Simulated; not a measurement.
# CdSe (P6_3mc): Cd_i (6-fold void), q = −1

Wanted: the geometry of Cd_i (6-fold void) at charge −1 in CdSe (P6_3mc), and the states that it brings. We take a cell of 72 host atoms with 1 Cd put in.

Calculated with an electronic-structure code; plane-wave PAW DFT, r2SCAN; relaxation and single points of a defect supercell at fixed charge in a uniform background.

**1. The starting structure**

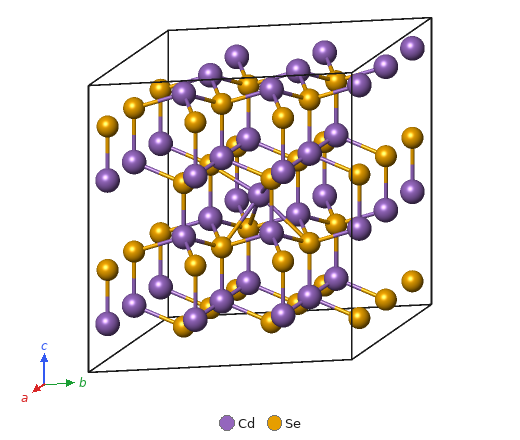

The starting structure, seen slightly off an axis (cadmium purple, selenium orange). Bonds to atoms that aren't drawn are left out.

The cell holds 73 atoms: 37 Cd and 36 Se. Cell: a = 13.023 Å, b = 13.023 Å, c = 14.159 Å, α = 90.0°, β = 90.0°, γ = 120.0°. It derives from CdSe (space group P6_3mc). Nearest the centre at fractional (0.667, 0.667, 0.344): Cd73 at 0.00 Å, Cd66 at 2.84 Å, Se68 at 2.84 Å, Cd42 at 2.84 Å, Se44 at 2.84 Å, Cd34 at 2.84 Å, Se36 at 2.84 Å, Se67 at 3.34 Å. The cell carries charge −1.

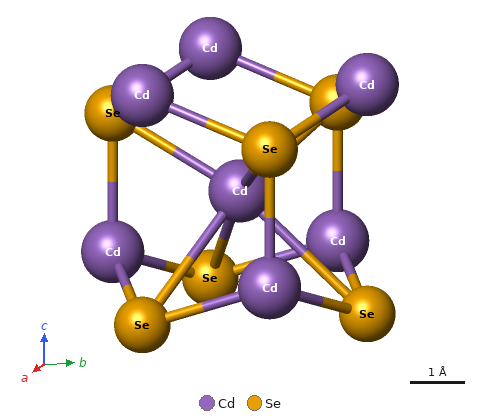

The atoms within 5 Å of the centre.

The host's dielectric constants go in as inputs: (8.02, 8.02, 8.09) for the electrons alone, (11.43, 11.43, 12.09) with the ions, computed on the host (DFPT, PBEsol, on the r2SCAN cell), and a cell off the functional's own equilibrium shifts the ionic part.

The cell's shortest repeat is 13.0 Å.

The total moment is held at 1 μB.

**2. Geometry, r2SCAN**

Random displacements of about 0.05 Å break the site symmetry at the start, so that the relaxation can reach a distorted minimum if there is one. Forces are taken at one point at (¼, ¼, ¼). The cell holds 1 electron more than the neutral one, with a uniform background that keeps it neutral on the whole. The electron count is odd, so at least one spin is unpaired; this run locks the moment at 1 μB.

Contents of qm1_M1.relax/input.yaml:

```yaml
crystal:
  lattice:
    - [13.02269516, 0.0, 0.0]
    - [-6.51134758, 11.27798483, 0.0]
    - [0.0, 0.0, 14.15932694]
  atoms:
    - { symbol: Cd, position: [0.11111111, 0.22222222, 2.861e-05] }
    - { symbol: Cd, position: [0.22222222, 0.11111111, 0.25002861] }
    - { symbol: Se, position: [0.11111111, 0.22222222, 0.18797139] }
    - { symbol: Se, position: [0.22222222, 0.11111111, 0.43797139] }
    - { symbol: Cd, position: [0.11111111, 0.22222222, 0.50002861] }
    - { symbol: Cd, position: [0.22222222, 0.11111111, 0.75002861] }
    - { symbol: Se, position: [0.11111111, 0.22222222, 0.68797139] }
    - { symbol: Se, position: [0.22222222, 0.11111111, 0.93797139] }
    - { symbol: Cd, position: [0.11111111, 0.55555556, 2.861e-05] }
    - { symbol: Cd, position: [0.22222222, 0.44444444, 0.25002861] }
    - { symbol: Se, position: [0.11111111, 0.55555556, 0.18797139] }
    - { symbol: Se, position: [0.22222222, 0.44444444, 0.43797139] }
    - { symbol: Cd, position: [0.11111111, 0.55555556, 0.50002861] }
    - { symbol: Cd, position: [0.22222222, 0.44444444, 0.75002861] }
    - { symbol: Se, position: [0.11111111, 0.55555556, 0.68797139] }
    - { symbol: Se, position: [0.22222222, 0.44444444, 0.93797139] }
    - { symbol: Cd, position: [0.11111111, 0.88888889, 2.861e-05] }
    - { symbol: Cd, position: [0.22222222, 0.77777778, 0.25002861] }
    - { symbol: Se, position: [0.11111111, 0.88888889, 0.18797139] }
    - { symbol: Se, position: [0.22222222, 0.77777778, 0.43797139] }
    - { symbol: Cd, position: [0.11111111, 0.88888889, 0.50002861] }
    - { symbol: Cd, position: [0.22222222, 0.77777778, 0.75002861] }
    - { symbol: Se, position: [0.11111111, 0.88888889, 0.68797139] }
    - { symbol: Se, position: [0.22222222, 0.77777778, 0.93797139] }
    - { symbol: Cd, position: [0.44444444, 0.22222222, 2.861e-05] }
    - { symbol: Cd, position: [0.55555556, 0.11111111, 0.25002861] }
    - { symbol: Se, position: [0.44444444, 0.22222222, 0.18797139] }
    - { symbol: Se, position: [0.55555556, 0.11111111, 0.43797139] }
    - { symbol: Cd, position: [0.44444444, 0.22222222, 0.50002861] }
    - { symbol: Cd, position: [0.55555556, 0.11111111, 0.75002861] }
    - { symbol: Se, position: [0.44444444, 0.22222222, 0.68797139] }
    - { symbol: Se, position: [0.55555556, 0.11111111, 0.93797139] }
    - { symbol: Cd, position: [0.44444444, 0.55555556, 2.861e-05] }
    - { symbol: Cd, position: [0.55555556, 0.44444444, 0.25002861] }
    - { symbol: Se, position: [0.44444444, 0.55555556, 0.18797139] }
    - { symbol: Se, position: [0.55555556, 0.44444444, 0.43797139] }
    - { symbol: Cd, position: [0.44444444, 0.55555556, 0.50002861] }
    - { symbol: Cd, position: [0.55555556, 0.44444444, 0.75002861] }
    - { symbol: Se, position: [0.44444444, 0.55555556, 0.68797139] }
    - { symbol: Se, position: [0.55555556, 0.44444444, 0.93797139] }
    - { symbol: Cd, position: [0.44444444, 0.88888889, 2.861e-05] }
    - { symbol: Cd, position: [0.55555556, 0.77777778, 0.25002861] }
    - { symbol: Se, position: [0.44444444, 0.88888889, 0.18797139] }
    - { symbol: Se, position: [0.55555556, 0.77777778, 0.43797139] }
    - { symbol: Cd, position: [0.44444444, 0.88888889, 0.50002861] }
    - { symbol: Cd, position: [0.55555556, 0.77777778, 0.75002861] }
    - { symbol: Se, position: [0.44444444, 0.88888889, 0.68797139] }
    - { symbol: Se, position: [0.55555556, 0.77777778, 0.93797139] }
    - { symbol: Cd, position: [0.77777778, 0.22222222, 2.861e-05] }
    - { symbol: Cd, position: [0.88888889, 0.11111111, 0.25002861] }
    - { symbol: Se, position: [0.77777778, 0.22222222, 0.18797139] }
    - { symbol: Se, position: [0.88888889, 0.11111111, 0.43797139] }
    - { symbol: Cd, position: [0.77777778, 0.22222222, 0.50002861] }
    - { symbol: Cd, position: [0.88888889, 0.11111111, 0.75002861] }
    - { symbol: Se, position: [0.77777778, 0.22222222, 0.68797139] }
    - { symbol: Se, position: [0.88888889, 0.11111111, 0.93797139] }
    - { symbol: Cd, position: [0.77777778, 0.55555556, 2.861e-05] }
    - { symbol: Cd, position: [0.88888889, 0.44444444, 0.25002861] }
    - { symbol: Se, position: [0.77777778, 0.55555556, 0.18797139] }
    - { symbol: Se, position: [0.88888889, 0.44444444, 0.43797139] }
    - { symbol: Cd, position: [0.77777778, 0.55555556, 0.50002861] }
    - { symbol: Cd, position: [0.88888889, 0.44444444, 0.75002861] }
    - { symbol: Se, position: [0.77777778, 0.55555556, 0.68797139] }
    - { symbol: Se, position: [0.88888889, 0.44444444, 0.93797139] }
    - { symbol: Cd, position: [0.77777778, 0.88888889, 2.861e-05] }
    - { symbol: Cd, position: [0.88888889, 0.77777778, 0.25002861] }
    - { symbol: Se, position: [0.77777778, 0.88888889, 0.18797139] }
    - { symbol: Se, position: [0.88888889, 0.77777778, 0.43797139] }
    - { symbol: Cd, position: [0.77777778, 0.88888889, 0.50002861] }
    - { symbol: Cd, position: [0.88888889, 0.77777778, 0.75002861] }
    - { symbol: Se, position: [0.77777778, 0.88888889, 0.68797139] }
    - { symbol: Se, position: [0.88888889, 0.77777778, 0.93797139] }
    - { symbol: Cd, position: [0.666667, 0.666667, 0.344] }
  host:
    repeats: [3, 3, 2]
    atoms:
      - { symbol: Cd, position: [0.33333333, 0.66666667, 5.722e-05] }
      - { symbol: Cd, position: [0.66666667, 0.33333333, 0.50005722] }
      - { symbol: Se, position: [0.33333333, 0.66666667, 0.37594278] }
      - { symbol: Se, position: [0.66666667, 0.33333333, 0.87594278] }
total_charge: -1
basis:
  ecutwfc: 500
  xc_grid: 2
hamiltonian:
  xc: r2scan
  pseudopotentials: { kind: paw, paw: { folder: soft_1 } }
kpoints:
  mp_grid: { grid: [1, 1, 1], shift: [0.25, 0.25, 0.25] }
magnetization:
  spin_polarized: true
  initial_magnetization: 1
  spin_locking: { lock_magnetization: hard }
scf:
  occupations: { method: fixed }
  max_iter: 100
output:
  forces: true
  charged_corrections:
    epsilon: [8.02, 8.02, 8.09]
    static_epsilon: [11.43, 11.43, 12.09]
    defect_position: [0.666667, 0.666667, 0.344]
relax:
  f_tol: 0.02
  max_steps: 80
  random_displacement: { amplitude: 0.05, seed: 2427 }
checkpoint:
  write: "../qm1_M1.relax.run"
  compress: false
  write_wavefunctions: true
  write_every: 100000
```

Run with:

```console
$ dft run input.yaml --threads 32 --pin off --max-ram 56524MiB --backend cuda --events-out ev --progress --plain --runs-dir out --max-vram 78GiB
```

Numbers of over 12 decimals in the logs are rounded to 6 here.

The log of the run:

```text
[... repeated set-up lines and file paths are left out, and long positions are rounded to six places ...]
Warning: This run holds its total moment fixed (magnetization.spin_locking.lock_magnetization: hard) and mixes its density by anderson or broyden (scf.mixing.algorithm, typed or taken by auto). [...]
Engine: dft, aarch64-unknown-linux-gnu
Pseudopotentials: kind: paw
Pseudopotential: Cd, paw, valence charge 20, recommended cutoff 500 eV (meta_gga), soft_1/Cd.paw
Pseudopotential: Se, paw, valence charge 16, recommended cutoff 500 eV (meta_gga), soft_1/Se.paw
Functional definition: r2SCAN
  parameter k0 = 0.174
  parameter k1 = 0.065
  parameter a1 = 4.9479
  exchange = r2scan_x(k0 = k0, k1 = k1, a1 = a1)
  correlation = r2scan_c
[...]
Crystal: 73 atoms, lattice volume = 2079.577 Å³
Basis set: ecut = 500 eV, 52785 PW (Γ), exchange–correlation on 192×192×216 points (8 copies of the dense FFT grid, shifted against one another)
Bands: 791, of which v1, the nominal top of the filled ones, is band 659 counted from 1 (658 counted from 0)
Symmetry: 1 space group operations
k-points: 1
Non-local potential: Cd, projectors of the file, l = 0: 3, l = 1: 2, l = 2: 2, l = 3: 1
Non-local potential: Se, projectors of the file, l = 0: 2, l = 1: 2, l = 2: 3, l = 3: 1
PAW form: soft (Blöchl's): semilocal exchange-correlation on the pseudo side does not see the compensation charge
PAW frozen core: Cd, regenerated for the run's functional (the file was generated under x = pbe(κ = 0.804, μ = 0.219515), c = pbe(β = 0.066725))
PAW frozen core: Se, regenerated for the run's functional (the file was generated under x = pbe(κ = 0.804, μ = 0.219515), c = pbe(β = 0.066725))
PAW one-centre angular grid: Cd, 590 points (default); XC on 160 Gauss nodes
PAW one-centre angular grid: Se, 590 points (default); XC on 160 Gauss nodes
Initial density: superposition of atomic densities (chi_scale 0.1, normalization cell, long waves kept (reshape's long-wave potential 0.24 eV rms))
Starting moments: Σ|m| = 1 μB on 73 of 73 sites
Initial wavefunctions: pseudopotential atomic-orbital guess
[...]
Functional: x = r2scan, c = r2scan; τ floored in thin density (d = 2e-4 eV/Å³)
SCF iter   1: F=—  HF=-503196.710140 eV  |F-HF|=—  |Δ(HF+E_count)|=         —  Δρ=2.52e-2 (↑2.52e-2 ↓2.51e-2)  dr2=5.33e1  dr2_τ=3.37e-2  dr2_m=1.94e-2  M=1.000 μB ∫|m|=1.015 μB  β_m=1.20  ethr=3.10e-3  ⟨swp⟩=4.0  Hψ=4446  notcnv=0  defer=258
preconditioner: auto → Resta (q_TF=auto, 2.528 Å⁻¹)  ε∞=3.5  [insulator: Δε(μ)=0.292 eV  Ē_g=13.155 eV  n_scr=562 (ndim 8)  ℏωp=20.9 eV  f_vac=0.170  ε∞_Penn≈3.5]
spin=Collinear: Resta preconditioning applied to the charge; magnetization (m = ρ↑ − ρ↓) channel mixes plain (no charge-response kernel on spin).
SCF iter   2: F=—  HF=-503186.298034 eV  |F-HF|=—  |Δ(HF+E_count)|=    1.04e1  Δρ=1.57e-2 (↑1.55e-2 ↓1.57e-2)  dr2=1.80e1  dr2_τ=1.45e-1  dr2_m=5.51e-4  M=1.000 μB ∫|m|=1.055 μB  β_m=1.20  ethr=3.10e-3  ⟨swp⟩=2.5  Hψ=2356  notcnv=0  defer=256  κ⁻¹=1.0e0(r=1)
[...]
SCF iter  11: F=-503181.935898 eV  HF=-503181.935895 eV  |F-HF|=3.41e-6  |Δ(HF+E_count)|=   1.01e-5  Δρ=1.31e-5 (↑1.23e-5 ↓1.31e-5)  dr2=8.47e-6  dr2_τ=6.24e-8  dr2_m=4.79e-8  M=1.000 μB ∫|m|=1.081 μB  ethr=7.59e-10  ⟨swp⟩=3.0  Hψ=4038  notcnv=0
SCF 1 converged in 11 iterations: F = -503181.935898 eV  dr2 = 8.47e-6
  greatest PAW one-centre occupation: 1.002 electrons in one spin orbital (limit 2), on the Cd atom at site 72 (counted from 0), in its partial waves of l = 0
relax step   1: F+E_penalty+E_count = -503181.93589813 eV  Δ(F+E_penalty+E_count) = +0.000e0 eV  max|allowed force component| = 9.224e-1 eV/Å  Δτ_max = 0.0000 Å  (11 SCF iters, dr2 threshold 1.00e-5 eV, accepted)
[... the SCF cycles and remarks between the steps are left out from here to the last step ...]
relax step   2: F+E_penalty+E_count = -503182.68688235 eV  Δ(F+E_penalty+E_count) = -7.510e-1 eV  max|allowed force component| = 3.904e-1 eV/Å  Δτ_max = 0.1986 Å  (8 SCF iters, dr2 threshold 5.32e-5 eV, accepted)
relax step   3: F+E_penalty+E_count = -503182.82155005 eV  Δ(F+E_penalty+E_count) = -1.347e-1 eV  max|allowed force component| = 5.239e-2 eV/Å  Δτ_max = 0.0782 Å  (8 SCF iters, dr2 threshold 9.52e-6 eV, accepted)
relax step   4: F+E_penalty+E_count = -503182.82495848 eV  Δ(F+E_penalty+E_count) = -3.408e-3 eV  max|allowed force component| = 2.924e-2 eV/Å  Δτ_max = 0.0269 Å  (10 SCF iters, accepted)
[...]
SCF 5 converged in 9 iterations: F = -503182.825960 eV  dr2 = 5.99e-8
relax step   5: F+E_penalty+E_count = -503182.82596037 eV  Δ(F+E_penalty+E_count) = -1.002e-3 eV  max|allowed force component| = 1.331e-2 eV/Å  Δτ_max = 0.0159 Å  (9 SCF iters, accepted)
[...]
SCF 6 converged in 2 iterations: F = -503182.825960 eV  dr2 = 4.02e-8
[...]
SCF converged after 2 iterations
[...]
- { symbol: Cd, position: [0.109087, 0.888720, 0.000318] }
    - { symbol: Cd, position: [0.222011, 0.777658, 0.250291] }
    - { symbol: Se, position: [0.110960, 0.888915, 0.188456] }
    - { symbol: Se, position: [0.222057, 0.777889, 0.437990] }
    - { symbol: Cd, position: [0.120432, 0.893994, 0.507632] }
    - { symbol: Cd, position: [0.221603, 0.775544, 0.754560] }
    - { symbol: Se, position: [0.113794, 0.889992, 0.694147] }
    - { symbol: Se, position: [0.221335, 0.777291, 0.941526] }
    - { symbol: Cd, position: [0.444847, 0.224199, 0.000444] }
    - { symbol: Cd, position: [0.555951, 0.111109, 0.250753] }
    - { symbol: Se, position: [0.444347, 0.221734, 0.188594] }
    - { symbol: Se, position: [0.555424, 0.111256, 0.438557] }
    - { symbol: Cd, position: [0.439252, 0.212688, 0.507916] }
    - { symbol: Cd, position: [0.558066, 0.111705, 0.754323] }
    - { symbol: Se, position: [0.443006, 0.219279, 0.694325] }
    - { symbol: Se, position: [0.555936, 0.111675, 0.941305] }
    - { symbol: Cd, position: [0.440962, 0.554605, -0.005514] }
    - { symbol: Cd, position: [0.555683, 0.443186, 0.246844] }
    - { symbol: Se, position: [0.438907, 0.552691, 0.181139] }
    - { symbol: Se, position: [0.551002, 0.432709, 0.445170] }
    - { symbol: Cd, position: [0.443434, 0.554987, 0.500854] }
    - { symbol: Cd, position: [0.555850, 0.443681, 0.748638] }
    - { symbol: Se, position: [0.444184, 0.555042, 0.688259] }
    - { symbol: Se, position: [0.555156, 0.444670, 0.936470] }
    - { symbol: Cd, position: [0.444406, 0.888777, 0.000106] }
    - { symbol: Cd, position: [0.555226, 0.778396, 0.244703] }
    - { symbol: Se, position: [0.443813, 0.889453, 0.188267] }
    - { symbol: Se, position: [0.549171, 0.783523, 0.442751] }
    - { symbol: Cd, position: [0.439285, 0.893536, 0.506787] }
    - { symbol: Cd, position: [0.555668, 0.777582, 0.748224] }
    - { symbol: Se, position: [0.443313, 0.889957, 0.693285] }
    - { symbol: Se, position: [0.554624, 0.777900, 0.935953] }
    - { symbol: Cd, position: [0.778600, 0.223124, 0.000593] }
    - { symbol: Cd, position: [0.889844, 0.112067, 0.248867] }
    - { symbol: Se, position: [0.777198, 0.221580, 0.188290] }
    - { symbol: Se, position: [0.888294, 0.110121, 0.436995] }
    - { symbol: Cd, position: [0.777671, 0.222116, 0.498773] }
    - { symbol: Cd, position: [0.890195, 0.112201, 0.747359] }
    - { symbol: Se, position: [0.777008, 0.221532, 0.686658] }
    - { symbol: Se, position: [0.890008, 0.114188, 0.934777] }
    - { symbol: Cd, position: [0.778499, 0.554745, -0.005416] }
    - { symbol: Cd, position: [0.890032, 0.443261, 0.248669] }
    - { symbol: Se, position: [0.780973, 0.551970, 0.181273] }
    - { symbol: Se, position: [0.888997, 0.443984, 0.436942] }
    - { symbol: Cd, position: [0.779333, 0.554890, 0.502417] }
    - { symbol: Cd, position: [0.890975, 0.443005, 0.748420] }
    - { symbol: Se, position: [0.778597, 0.554813, 0.689549] }
    - { symbol: Se, position: [0.890121, 0.443330, 0.935747] }
    - { symbol: Cd, position: [0.778064, 0.892102, -0.006353] }
    - { symbol: Cd, position: [0.889090, 0.777750, 0.245883] }
    - { symbol: Se, position: [0.780376, 0.895162, 0.180351] }
    - { symbol: Se, position: [0.900749, 0.782458, 0.444089] }
    - { symbol: Cd, position: [0.778135, 0.889260, 0.500516] }
    - { symbol: Cd, position: [0.889787, 0.777611, 0.748756] }
    - { symbol: Se, position: [0.777981, 0.888688, 0.687985] }
    - { symbol: Se, position: [0.888364, 0.778084, 0.936559] }
    - { symbol: Cd, position: [0.666383, 0.666725, 0.347854] }
```

Wall time 19 s (1 × NVIDIA GB200 with 32 threads of Arm Neoverse V2, shared host); peak memory 6.6 GiB.

Relaxation path:

```csv
step,energy less that of the first step (eV),largest force component (eV/Å)
1,0.0000,0.9224
2,-0.7510,0.3904
3,-0.8857,0.0524
4,-0.8891,0.0292
5,-0.8901,0.0133
```

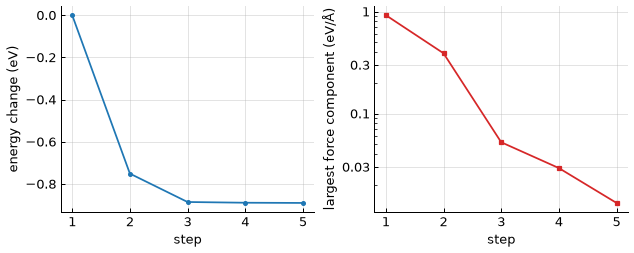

Energy and largest force along the relaxation.

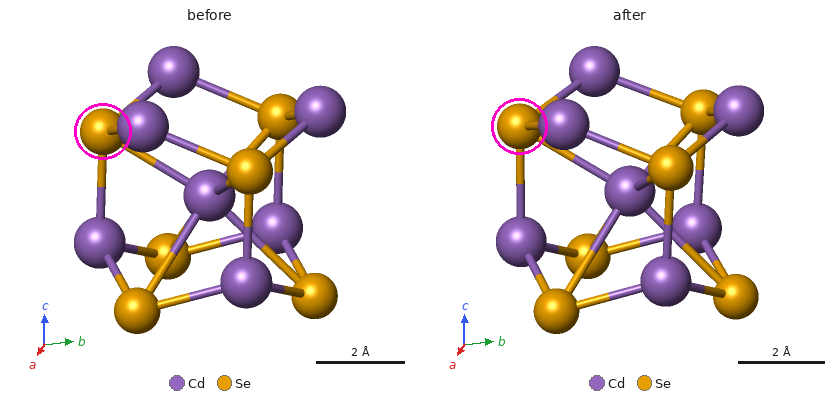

Before and after: the atoms that start within 5 Å of the centre. Se36, which moves most, is ringed if it is among them.

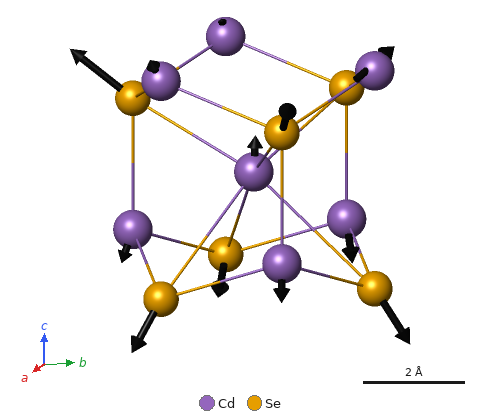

Displacements in the relaxation from the typed sites near the centre, exaggerated; the longest in the cell stands for 0.17 Å.

The atoms that moved most (Å, from the sites as typed, ahead of the random displacement):

```csv
atom,dx,dy,dz,length
Se36,0.017,-0.132,0.100,0.166
Se68,0.124,0.053,0.085,0.159
Cd29,-0.006,-0.107,0.110,0.153
Se44,-0.121,0.065,0.066,0.152
Cd21,0.088,0.058,0.106,0.150
Cd45,-0.098,0.053,0.094,0.145
Se67,-0.007,0.071,-0.110,0.131
Se59,0.065,-0.040,-0.097,0.123
```

The largest force component ends at 0.0133 eV/Å, within the tolerance of 0.02 eV/Å. The energy fell by 0.89 eV, counted from the randomly displaced start.

Neighbours of Cd73 at the end:

```csv
atom,distance (Å)
Cd66,2.897
Cd34,2.899
Cd42,2.907
Se44,2.961
Se68,2.974
Se36,2.977
Cd69,3.312
Cd37,3.319
Cd61,3.349
```

[end of part 1 of 2]

[Logs are printed without paths, hosts, clocks, repeated set-up lines and the standing remarks that a program may print on its own settings, such as how far it seeks lower states.]

[Hosts, paths, dates, database ids (printed as entryN), source tags and the programs' standing remarks are cut or masked in the printed files.]

[A defect's name tells the site on which it was built; relaxed atoms can leave that site.]

[For some hosts the program warned that the k-mesh of the response run may be too coarse for force constants and the static dielectric constant; such warnings are not shown here.]
